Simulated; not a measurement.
# The ZnS/CdS superlattice along [001]: levels across the interface

Wanted: how the levels line up in the ZnS/CdS superlattice along [001]. Spin–orbit coupling is left out of the bands throughout.

Calculated with an electronic-structure code; DFT, LDA, plane-wave PAW, scalar-relativistic; PAW set soft_1.

### Step 1. Set-up

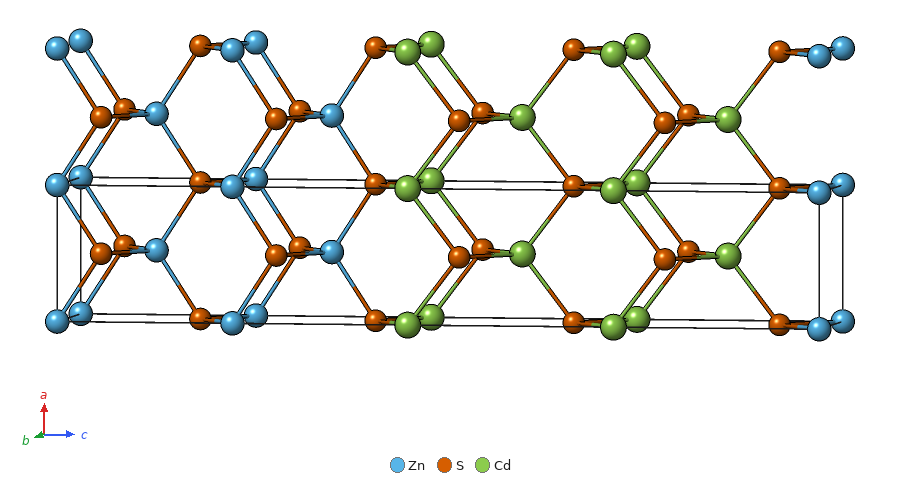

The cell as given, from the side, with the c axis across the page (zinc blue, sulfur orange, cadmium green). 2×1×1 cells are drawn. Some periodic images of atoms are drawn too.

The cell holds 16 atoms: 4 Zn, 8 S and 4 Cd. Its edges and angles: a = 3.973 Å, b = 3.973 Å, c = 22.474 Å, α = 90.0°, β = 90.0°, γ = 90.0°. It derives from ZnS and CdS. How the cell was made: superlattice; lower half ZnS; upper half CdS; 8 atomic planes a side; in-plane lattice 5.6185 Å as the cubic edge; in-plane lattice (Å): 5.6185. The structure's axis is c.

### Step 2. Relaxing the atoms

Atoms near a foreign or missing neighbour move off the ideal sites, so they are relaxed first.

The input, input.yaml:

```yaml
crystal:
  lattice:
    - [3.9728794501, 0.0, 0.0]
    - [0.0, 3.9728794501, 0.0]
    - [0.0, 0.0, 22.474]
  atoms:
    - { symbol: Zn, position: [0.0, 0.0, 0.0] }
    - { symbol: S, position: [0.5, 0.0, 0.0574892098] }
    - { symbol: Zn, position: [0.5, 0.5, 0.1149784195] }
    - { symbol: S, position: [0.0, 0.5, 0.1724676293] }
    - { symbol: Zn, position: [0.0, 0.0, 0.229956839] }
    - { symbol: S, position: [0.5, 0.0, 0.2874460488] }
    - { symbol: Zn, position: [0.5, 0.5, 0.3449352585] }
    - { symbol: S, position: [0.0, 0.5, 0.4024244683] }
    - { symbol: Cd, position: [0.0, 0.0, 0.459913678] }
    - { symbol: S, position: [0.5, 0.0, 0.5274244683] }
    - { symbol: Cd, position: [0.5, 0.5, 0.5949352585] }
    - { symbol: S, position: [0.0, 0.5, 0.6624460488] }
    - { symbol: Cd, position: [0.0, 0.0, 0.729956839] }
    - { symbol: S, position: [0.5, 0.0, 0.7974676293] }
    - { symbol: Cd, position: [0.5, 0.5, 0.8649784195] }
    - { symbol: S, position: [0.0, 0.5, 0.9324892098] }
kpoints:
  mp_grid: { grid: [6, 6, 1] }
scf:
  occupations: { method: fermi_dirac, width: 0.02 }
  n_extra_bands: 16
hamiltonian:
  xc: lda
  pseudopotentials: { kind: paw, paw: { folder: soft_1 }, xc_functional: pbe }
output:
  forces: true
relax:
  f_tol: 0.03
  max_steps: 40
  cell: { fix: [a, b, angles] }
```

On the command line:

```sh
> dft run input.yaml --threads 4 --pin off --max-ram 11264MiB --backend cpu --events-out ev --progress --plain --runs-dir out
```

Numbers of over 12 decimals in the logs are rounded to 6 here.

The log of the run:

```text
scf.n_extra_bands = 16 over 88 filled bands (N_el = 176.0): the run solves 104 bands
Engine: dft, x86_64-unknown-linux-gnu
Pseudopotentials: kind: paw
Pseudopotential: Zn, paw, valence charge 12, recommended cutoff 420 eV (normal), soft_1/Zn.paw
Pseudopotential: S, paw, valence charge 6, recommended cutoff 420 eV (normal), soft_1/S.paw
Pseudopotential: Cd, paw, valence charge 20, recommended cutoff 420 eV (normal), soft_1/Cd.paw
Functional definition: SPW92
  exchange = slater_x
  correlation = pw_c
Crystal: 16 atoms, lattice volume = 354.724 Å³
Basis set: ecut = 420 eV, 6947 PW (Γ)
Bands: 104, of which v1, the nominal top of the filled ones, is band 88 counted from 1 (87 counted from 0)
Symmetry: 4 space group operations
Space group: Pmm2 (ITA 25), of the structure as read, at distance tolerance 7.1e-5 Å
k-points: 16 of 36
Non-local potential: Zn, projectors of the file, l = 0: 2, l = 1: 2, l = 2: 3, l = 3: 1
Non-local potential: S, projectors of the file, l = 0: 2, l = 1: 2, l = 2: 1
Non-local potential: Cd, projectors of the file, l = 0: 3, l = 1: 2, l = 2: 2, l = 3: 1
PAW form: soft (Blöchl's): semilocal exchange-correlation on the pseudo side does not see the compensation charge
PAW frozen core: Zn, regenerated for the run's functional, and the local potential with it (the file was generated under x = pbe(κ = 0.804, μ = 0.219515), c = pbe(β = 0.066725))
PAW frozen core: S, regenerated for the run's functional, and the local potential with it (the file was generated under x = pbe(κ = 0.804, μ = 0.219515), c = pbe(β = 0.066725))
PAW frozen core: Cd, regenerated for the run's functional, and the local potential with it (the file was generated under x = pbe(κ = 0.804, μ = 0.219515), c = pbe(β = 0.066725))
PAW one-centre angular grid: Zn, 590 points (default); XC on 64 Gauss nodes
PAW one-centre angular grid: S, 110 points (default); XC on 64 Gauss nodes
PAW one-centre angular grid: Cd, 590 points (default); XC on 64 Gauss nodes
Initial density: superposition of atomic densities (chi_scale 0.1, normalization cell, long waves 80 % of neutral atoms (reshape's long-wave potential 1.80 eV rms, cloud 2.49 Å wide))
Initial wavefunctions: pseudopotential atomic-orbital guess
Functional: x = slater, c = lda
SCF iter   1: F=—  HF=-52424.579200 eV  |F-HF|=—  |Δ(HF+E_count)|=         —  Δρ=2.87e-2  dr2=2.94e0  ethr=3.10e-3  ⟨swp⟩=7.1  Hψ=7074  notcnv=0  defer=19
preconditioner: auto → Resta (q_TF=auto, 2.428 Å⁻¹)  ε∞=5.7  [insulator: Δε(μ)=1.222 eV  Ē_g=10.858 eV  σ=0.020 eV  W_gap=1.00  n_scr=96 (ndim 8)  ℏωp=23.7 eV  f_vac=0.018  D(μ)=0.00/eV (n_scr^D=0)  ε∞_Penn≈5.7]
SCF iter   2: F=—  HF=-52423.909728 eV  |F-HF|=—  |Δ(HF+E_count)|=   6.69e-1  Δρ=1.34e-2  dr2=6.61e-1  ethr=1.67e-3  ⟨swp⟩=2.0  Hψ=2939  notcnv=0  defer=143
SCF iter   3: F=—  HF=-52423.794941 eV  |F-HF|=—  |Δ(HF+E_count)|=   1.15e-1  Δρ=6.20e-3  dr2=9.54e-2  ethr=3.76e-4  ⟨swp⟩=2.9  Hψ=2760  notcnv=0  defer=146
SCF iter   4: F=—  HF=-52423.770763 eV  |F-HF|=—  |Δ(HF+E_count)|=   2.42e-2  Δρ=2.92e-3  dr2=1.99e-2  ethr=5.42e-5  ⟨swp⟩=2.8  Hψ=2511  notcnv=0  defer=150
SCF iter   5: F=—  HF=-52423.765818 eV  |F-HF|=—  |Δ(HF+E_count)|=   4.94e-3  Δρ=7.59e-4  dr2=2.32e-3  ethr=1.13e-5  ⟨swp⟩=2.2  Hψ=2631  notcnv=0  defer=145
SCF iter   6: F=—  HF=-52423.766283 eV  |F-HF|=—  |Δ(HF+E_count)|=   4.64e-4  Δρ=2.54e-4  dr2=2.25e-4  ethr=1.32e-6  ⟨swp⟩=2.6  Hψ=2723  notcnv=0  defer=145
SCF iter   7: F=—  HF=-52423.766402 eV  |F-HF|=—  |Δ(HF+E_count)|=   1.19e-4  Δρ=1.18e-4  dr2=3.34e-5  ethr=1.28e-7  ⟨swp⟩=2.0  Hψ=2110  notcnv=0  defer=145
SCF iter   8: F=—  HF=-52423.766524 eV  |F-HF|=—  |Δ(HF+E_count)|=   1.22e-4  Δρ=8.09e-5  dr2=1.25e-5  ethr=1.90e-8  ⟨swp⟩=2.0  Hψ=2516  notcnv=0  defer=145
SCF iter   9: F=—  HF=-52423.766518 eV  |F-HF|=—  |Δ(HF+E_count)|=   5.61e-6  Δρ=1.20e-5  dr2=3.91e-7  ethr=7.11e-9  ⟨swp⟩=2.0  Hψ=2199  notcnv=0  defer=145
SCF iter  10: F=-52423.766519 eV  HF=-52423.766519 eV  |F-HF|=2.50e-9  |Δ(HF+E_count)|=   1.71e-7  Δρ=6.10e-6  dr2=9.03e-8  ethr=5.68e-11  ⟨swp⟩=5.0  Hψ=6597  notcnv=0
SCF 1 converged in 10 iterations: F = -52423.766519 eV  dr2 = 9.03e-8
  greatest PAW one-centre occupation: 1.001 electrons in one spin orbital (limit 2), on the Cd atom at site 8 (counted from 0), in its partial waves of l = 0
relax step   1: F+E_penalty+E_count = -52423.76651865 eV  Δ(F+E_penalty+E_count) = +0.000e0 eV  max|allowed force component| = 1.507e0 eV/Å  Δτ_max = 0.0000 Å  P = -2.984 GPa  Ω = 354.724 Å³  fix = [a, b, alpha, beta, gamma]  reactions: a -3.521, b -2.583 GPa  (10 SCF iters, dr2 threshold 1.00e-7 eV, accepted)
Crystal: 16 atoms, lattice volume = 345.310 Å³
Basis set: ecut = 420 eV, 6809 PW (Γ)
Initial density: handed on by an earlier stage of this run
Initial wavefunctions: those handed on with the density
iter 1 solved again at ethr=4.82e-5 eV; its pass at ethr=3.10e-3 eV (dr2=8.48e-2 eV) is discarded
SCF iter   1: F=—  HF=-52424.220646 eV  |F-HF|=—  |Δ(HF+E_count)|=         —  Δρ=7.75e-3  dr2=8.73e-2  ethr=4.82e-5  ⟨swp⟩=5.9  Hψ=9727  notcnv=0  defer=4
preconditioner: auto → Resta (q_TF=auto, 2.438 Å⁻¹)  ε∞=6.0  [insulator: Δε(μ)=1.273 eV  Ē_g=10.731 eV  σ=0.020 eV  W_gap=1.00  n_scr=96 (ndim 8)  ℏωp=24.0 eV  f_vac=0.054  D(μ)=0.00/eV (n_scr^D=0)  ε∞_Penn≈6.0]
SCF iter   2: F=—  HF=-52424.207588 eV  |F-HF|=—  |Δ(HF+E_count)|=   1.31e-2  Δρ=4.25e-3  dr2=2.85e-2  ethr=4.82e-5  ⟨swp⟩=2.1  Hψ=1969  notcnv=0  defer=27
SCF iter   3: F=—  HF=-52424.204638 eV  |F-HF|=—  |Δ(HF+E_count)|=   2.95e-3  Δρ=1.32e-3  dr2=3.76e-3  ethr=1.62e-5  ⟨swp⟩=2.9  Hψ=3180  notcnv=0  defer=37
SCF iter   4: F=—  HF=-52424.203057 eV  |F-HF|=—  |Δ(HF+E_count)|=   1.58e-3  Δρ=4.15e-4  dr2=8.09e-4  ethr=2.14e-6  ⟨swp⟩=2.0  Hψ=2682  notcnv=0  defer=44
SCF iter   5: F=—  HF=-52424.203036 eV  |F-HF|=—  |Δ(HF+E_count)|=   2.13e-5  Δρ=1.18e-4  dr2=6.43e-5  ethr=4.60e-7  ⟨swp⟩=2.1  Hψ=2644  notcnv=0  defer=44
SCF iter   6: F=—  HF=-52424.203030 eV  |F-HF|=—  |Δ(HF+E_count)|=   5.45e-6  Δρ=4.98e-5  dr2=9.91e-6  ethr=3.65e-8  ⟨swp⟩=2.0  Hψ=2854  notcnv=0  defer=44
SCF iter   7: F=—  HF=-52424.203031 eV  |F-HF|=—  |Δ(HF+E_count)|=   6.75e-7  Δρ=2.91e-5  dr2=2.34e-6  ethr=5.63e-9  ⟨swp⟩=2.1  Hψ=2926  notcnv=0  defer=44
SCF iter   8: F=-52424.203030 eV  HF=-52424.203030 eV  |F-HF|=5.76e-7  |Δ(HF+E_count)|=   4.01e-7  Δρ=1.41e-5  dr2=4.03e-7  ethr=9.09e-10  ⟨swp⟩=5.0  Hψ=6425  notcnv=0
SCF 2 converged in 8 iterations: F = -52424.203030 eV  dr2 = 4.03e-7
[...]
preconditioner: auto → Resta (q_TF=auto, 2.442 Å⁻¹)  ε∞=6.0  [insulator: Δε(μ)=1.297 eV  Ē_g=10.759 eV  σ=0.020 eV  W_gap=1.00  n_scr=96 (ndim 8)  ℏωp=24.1 eV  f_vac=0.054  D(μ)=0.00/eV (n_scr^D=0)  ε∞_Penn≈6.0]
SCF iter   2: F=—  HF=-52424.234333 eV  |F-HF|=—  |Δ(HF+E_count)|=   1.05e-3  Δρ=1.23e-3  dr2=2.42e-3  ethr=4.50e-6  ⟨swp⟩=2.9  Hψ=2130  notcnv=0  defer=3
SCF iter   3: F=—  HF=-52424.234280 eV  |F-HF|=—  |Δ(HF+E_count)|=   5.27e-5  Δρ=5.45e-4  dr2=5.32e-4  ethr=1.38e-6  ⟨swp⟩=2.2  Hψ=2694  notcnv=0  defer=3
SCF iter   4: F=—  HF=-52424.234133 eV  |F-HF|=—  |Δ(HF+E_count)|=   1.47e-4  Δρ=1.16e-4  dr2=6.14e-5  ethr=3.02e-7  ⟨swp⟩=2.2  Hψ=2384  notcnv=0  defer=3
SCF iter   5: F=—  HF=-52424.234122 eV  |F-HF|=—  |Δ(HF+E_count)|=   1.09e-5  Δρ=2.72e-5  dr2=3.64e-6  ethr=3.49e-8  ⟨swp⟩=2.3  Hψ=2557  notcnv=0  defer=2
SCF iter   6: F=-52424.234122 eV  HF=-52424.234122 eV  |F-HF|=1.65e-7  |Δ(HF+E_count)|=   2.85e-8  Δρ=1.30e-5  dr2=5.21e-7  ethr=9.09e-10  ⟨swp⟩=5.0  Hψ=6532  notcnv=0
SCF 3 converged in 6 iterations: F = -52424.234122 eV  dr2 = 5.21e-7
relax step   3: F+E_penalty+E_count = -52424.23412215 eV  Δ(F+E_penalty+E_count) = -3.109e-2 eV  max|allowed force component| = 3.330e-2 eV/Å  Δτ_max = 0.0743 Å  P = -1.020 GPa  Ω = 341.959 Å³  energy of the carried Pulay correction = +3.033e-3 eV  fix = [a, b, alpha, beta, gamma]  reactions: a -1.547, b -1.543 GPa  (6 SCF iters, dr2 threshold 1.60e-6 eV, accepted)
[...]
relax step   4: F+E_penalty+E_count = -52424.23433616 eV  Δ(F+E_penalty+E_count) = -2.140e-4 eV  max|allowed force component| = 2.094e-3 eV/Å  Δτ_max = 0.0048 Å  P = -1.045 GPa  Ω = 342.085 Å³  energy of the carried Pulay correction = +3.003e-3 eV  fix = [a, b, alpha, beta, gamma]  reactions: a -1.568, b -1.567 GPa  (5 SCF iters, dr2 threshold 6.93e-8 eV, accepted)
Initial wavefunctions: pseudopotential atomic-orbital guess (no wavefunctions were taken with the density)
iter 1 solved again at ethr=1.28e-7 eV; its pass at ethr=3.10e-3 eV (dr2=2.26e-4 eV) is discarded
SCF iter   1: F=—  HF=-52424.231189 eV  |F-HF|=—  |Δ(HF+E_count)|=         —  Δρ=7.17e-5  dr2=3.68e-6  ethr=1.28e-7  ⟨swp⟩=7.6  Hψ=13608  notcnv=0  defer=4
preconditioner: auto → Resta (q_TF=auto, 2.442 Å⁻¹)  ε∞=6.0  [insulator: Δε(μ)=1.294 eV  Ē_g=10.760 eV  σ=0.020 eV  W_gap=1.00  n_scr=96 (ndim 8)  ℏωp=24.1 eV  f_vac=0.055  D(μ)=0.00/eV (n_scr^D=0)  ε∞_Penn≈6.0]
SCF iter   2: F=—  HF=-52424.231353 eV  |F-HF|=—  |Δ(HF+E_count)|=   1.64e-4  Δρ=6.96e-5  dr2=6.78e-6  ethr=2.09e-9  ⟨swp⟩=3.8  Hψ=3939  notcnv=0  defer=4
SCF iter   3: F=—  HF=-52424.231352 eV  |F-HF|=—  |Δ(HF+E_count)|=   2.92e-7  Δρ=1.18e-5  dr2=8.20e-8  ethr=2.09e-9  ⟨swp⟩=2.0  Hψ=2331  notcnv=0  defer=4
SCF iter   4: F=—  HF=-52424.231352 eV  |F-HF|=—  |Δ(HF+E_count)|=   5.68e-7  Δρ=3.60e-6  dr2=1.94e-8  ethr=4.66e-11  ⟨swp⟩=2.1  Hψ=2799  notcnv=0  defer=4
SCF iter   5: F=—  HF=-52424.231352 eV  |F-HF|=—  |Δ(HF+E_count)|=   2.90e-8  Δρ=2.08e-6  dr2=5.26e-9  ethr=1.10e-11  ⟨swp⟩=2.0  Hψ=2985  notcnv=0  defer=4
SCF iter   6: F=—  HF=-52424.231352 eV  |F-HF|=—  |Δ(HF+E_count)|=   6.85e-9  Δρ=3.67e-7  dr2=1.95e-10  ethr=2.99e-12  ⟨swp⟩=2.0  Hψ=2677  notcnv=0  defer=4
SCF iter   7: F=-52424.231352 eV  HF=-52424.231352 eV  |F-HF|=3.64e-11  |Δ(HF+E_count)|=  5.82e-11  Δρ=9.89e-8  dr2=2.84e-11  ethr=1.00e-12  ⟨swp⟩=5.0  Hψ=5982  notcnv=0
SCF 5 converged in 7 iterations: F = -52424.231352 eV  dr2 = 2.84e-11
relax step   5: F+E_penalty+E_count = -52424.23135186 eV  Δ(F+E_penalty+E_count) = +2.984e-3 eV  max|allowed force component| = 2.097e-3 eV/Å  Δτ_max = 0.0000 Å  P = -1.045 GPa  Ω = 342.085 Å³  fix = [a, b, alpha, beta, gamma]  reactions: a -1.567, b -1.566 GPa  stress off target by 2.59e-3 GPa on what of the cell is left free  SCF on the basis re-selected at this cell (its energy is not comparable with the rows above)  (7 SCF iters)
basis re-selected at this cell: Δ(F+E_penalty+E_count) = +2.984e-3 eV, ΔP = -0.000 GPa vs the last step (what re-selecting the basis moved, of the pressure what is left beyond the Pulay correction that the steps carried, after the strain that the cell walked since its last selection, with what the two solves' SCF thresholds leave and, on support functions, any second-order correction that the steps lacked; it is no measure of the basis error at this ecutwfc). The dense FFT grid was sized anew with the basis: this SCF ran on 27×27×150 points, the steps before it on 27×27×160, so part of this shift can come from that change (see relax.cell in the input reference). [rest of the remark cut]
SCF converged after 7 iterations
Free energy (F): -52424.231352 eV
Harris-Foulkes:  -52424.231352 eV  (|F-HF|=3.64e-11)
Internal energy: -52424.231352 eV  (E = F + TS)
E sigma→0 (E₀):  -52424.231352 eV
Fermi energy:    7.361656 eV
--- Per-component energies (eV) ---
  E_band       = -1991.132903
  E_kinetic    = 3208.824990
  E_local      = -26084.554345  (includes V_loc(G=0)·N_el)
  E_nonlocal   = 4081.377718
  E_hartree    = 11231.126713
  E_xc         = -1642.244421
  E_vxc        = -1658.453097  (∫ρ·V_xc dr)
  E_paw        = -27766.113127  (= ΣΔE_a)
  E_vpaw       = -4000.581666  (= ΣTr[D̂ρ^β])
  E_aug_tail   = 0.000137  (compensation charges beyond the density's cutoff)
  E_ewald      = -15463.169451
  E_core_change = 10.520433  (= ΣΔE_core)
  E_smearing   = -0.000000  (= −TS)
  E_closure    = 0.000000  (closes the sum)
  Σ components = -52424.231352   (vs F -52424.231352, Δ=0.00e0)
--- Forces (eV/Å), atoms counted from 1 ---
  atom   1  Zn    -0.00000000     0.00000000    -0.00084412
  atom   2  S      0.00000000     0.00000000     0.00156775
  atom   3  Zn    -0.00000000     0.00000000    -0.00053752
  atom   4  S     -0.00000000     0.00000000    -0.00006936
  atom   5  Zn     0.00000000     0.00000000     0.00006612
  atom   6  S     -0.00000000     0.00000000    -0.00209711
  atom   7  Zn     0.00000000     0.00000000     0.00157089
  atom   8  S     -0.00000000     0.00000000    -0.00050393
  atom   9  Cd     0.00000000     0.00000000     0.00068559
  atom  10  S     -0.00000000     0.00000000    -0.00052060
  atom  11  Cd     0.00000000     0.00000000     0.00050638
  atom  12  S     -0.00000000     0.00000000    -0.00025634
  atom  13  Cd     0.00000000     0.00000000     0.00025457
  atom  14  S      0.00000000     0.00000000     0.00013435
  atom  15  Cd    -0.00000000     0.00000000    -0.00041028
  atom  16  S      0.00000000     0.00000000     0.00044978
  max |Σ_I F_I| component: 3.82e-6 eV/Å
--- Stress (GPa, compression-positive) ---
       -1.567007       0.000000      -0.000000
        0.000000      -1.565615       0.000000
       -0.000000       0.000000      -0.002591
  P = ⅓ Tr σ = -1.0451 GPa (-10.451 kbar)
--- Relaxed structure (4 steps of the walk, 4 accepted, 1 SCFs on fresh bases) ---
  F+E_penalty+E_count = -52424.23135186 eV   max|allowed force component| = 2.097e-3 eV/Å   (the final SCF, on the basis selected at the relaxed cell)
  cell:  # Å, volume = 342.0847 Å³
    - [3.9728794501, 0.0, 0.0]
    - [0.0, 3.9728794501, 0.0]
    - [0.0, 0.0, 21.673193]
  atoms:
    - { symbol: Zn, position: [0.0, 0.0, -0.00144643] }
    - { symbol: S, position: [0.500000, 0.0, 0.054864] }
    - { symbol: Zn, position: [0.500000, 0.500000, 0.111155] }
    - { symbol: S, position: [0.0, 0.500000, 0.167463] }
    - { symbol: Zn, position: [0.0, 0.0, 0.223771] }
    - { symbol: S, position: [0.500000, 0.0, 0.280058] }
    - { symbol: Zn, position: [0.500000, 0.500000, 0.336359] }
    - { symbol: S, position: [0.0, 0.500000, 0.392270] }
    - { symbol: Cd, position: [0.0, 0.0, 0.461255] }
    - { symbol: S, position: [0.500000, 0.0, 0.529986] }
    - { symbol: Cd, position: [0.500000, 0.500000, 0.598717] }
    - { symbol: S, position: [0.0, 0.500000, 0.667453] }
    - { symbol: Cd, position: [0.0, 0.0, 0.736186] }
    - { symbol: S, position: [0.500000, 0.0, 0.804922] }
    - { symbol: Cd, position: [0.500000, 0.500000, 0.873653] }
    - { symbol: S, position: [0.0, 0.500000, 0.942642] }
```

The job ended after 31 s (4 threads of Intel Xeon 6975P-C (Granite Rapids), shared host; peak memory 1.2 GiB).

The steps of the relaxation:

```tsv
step	energy less that of the first step (eV)	largest force component (eV/Å)	pressure (GPa)	volume (Å³)
1	0.0000	1.5068	-2.98	354.72
2	-0.4365	0.4324	-1.63	345.31
3	-0.4676	0.0333	-1.02	341.96
4	-0.4678	0.0021	-1.04	342.08
5*	-0.4648	0.0021	-1.05	342.08
```

Relaxation steps marked * repeat the geometry before them on a plane-wave basis chosen anew for their cell, so energy and pressure can jump there.

Forces are held to the 4 operations that the run works with; a distortion that breaks them can't arise in this run.

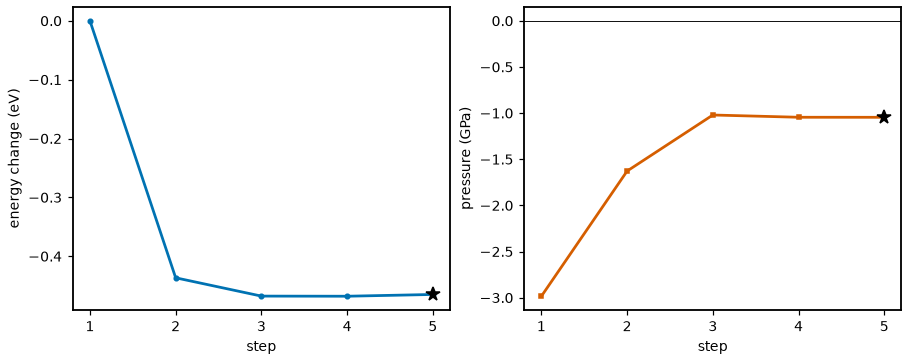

Energy and pressure along the relaxation. Stars mark steps on a basis chosen anew.

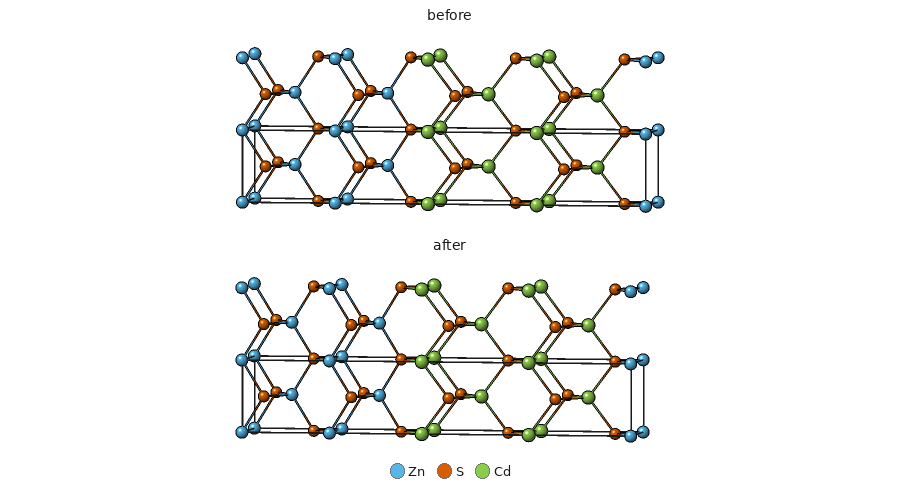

Before and after, at one scale.

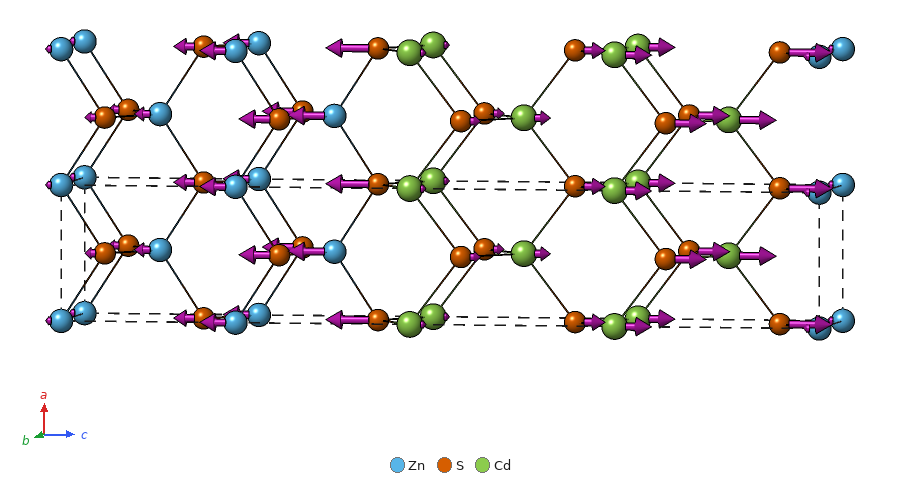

Displacements in the relaxation, exaggerated, measured against the changing cell; the longest in the cell stands for 0.22 Å. 2×1×1 cells are drawn. Some periodic images of atoms are drawn too.

```tsv
cell as run	before	after	change
a (Å)	3.973	3.973	+0.0 %
b (Å)	3.973	3.973	+0.0 %
c (Å)	22.474	21.673	-3.6 %
volume (Å³/atom)	22.17	21.38	-3.6 %
```

The atoms that moved most (Å, as changes of fractional coordinates times the final cell):

```tsv
atom	dx	dy	dz	length
S8	0.000	0.000	-0.220	0.220
S16	0.000	0.000	0.220	0.220
Cd15	0.000	0.000	0.188	0.188
Zn7	0.000	0.000	-0.186	0.186
S14	0.000	0.000	0.162	0.162
S6	0.000	0.000	-0.160	0.160
Cd13	0.000	0.000	0.135	0.135
Zn5	0.000	0.000	-0.134	0.134
```

This step gave:

```
free energy         : -52424.2314 eV
Fermi energy        : 7.362 eV
gap by band count   : 1.294 eV
symmetry operations : 4
pressure            : -1.045 GPa
```

The relaxation ends with a largest force component of 0.0021 eV/Å.

[end of part 1 of 3]

[Logs are printed without paths, hosts, clocks, repeated set-up lines and the standing remarks that a program may print on its own settings, such as how far it seeks lower states.]

[Hosts, paths, dates, database ids (printed as entryN), source tags and the programs' standing remarks are cut or masked in the printed files.]

[Maps of the electrostatic potential energy from the program leave out the sawtooth potential of an applied field or a dipole correction, so their vacuum need not be flat; work functions include it.]
